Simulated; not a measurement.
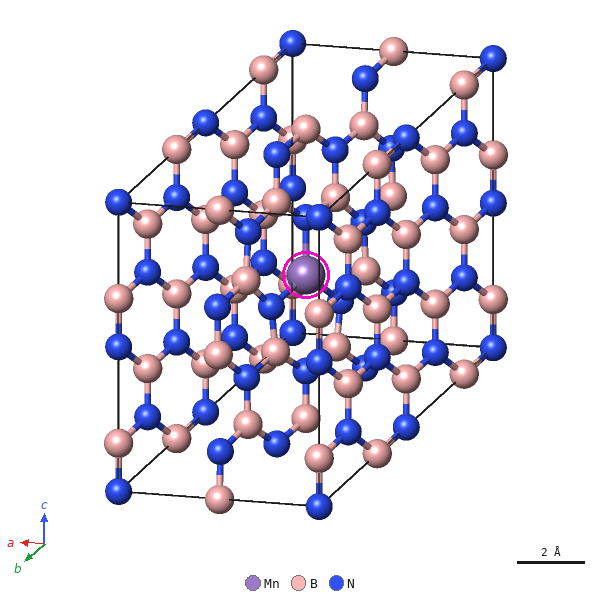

The image is a ball-and-stick drawing of a crystal, viewed from a general direction. Lines trace the edges of the supercell. The host is BN, in a cell of 48 sites, and the cell carries a charge of -1. A ring marks the defect's site.

Spot the defect.

Answer. Manganese on a boron site (a substitutional impurity). It is bonded to three N in a trigonal planar arrangement at about 1.7 Å.

Calculation details: unnamed code, DFT PBE, scalar-relativistic, plane waves, PAW; plane-wave cutoff 420 eV, a 2×2×2 mesh of k-points, Gaussian smearing of 0.01 eV, collinear spins.

Is a magnetic moment found?

Answer. Yes, 3.0 μB in the cell.

The atoms were relaxed in the host's cell with the program, DFT PBE, scalar-relativistic, plane waves, PAW.

A run of the PBE relaxation behind this (48 atoms in its input) took 48 s of wall time on 4 threads of Arm Neoverse V1, with a peak memory of 2 GiB. The machine was shared, so the time is rough. The program was a development build.
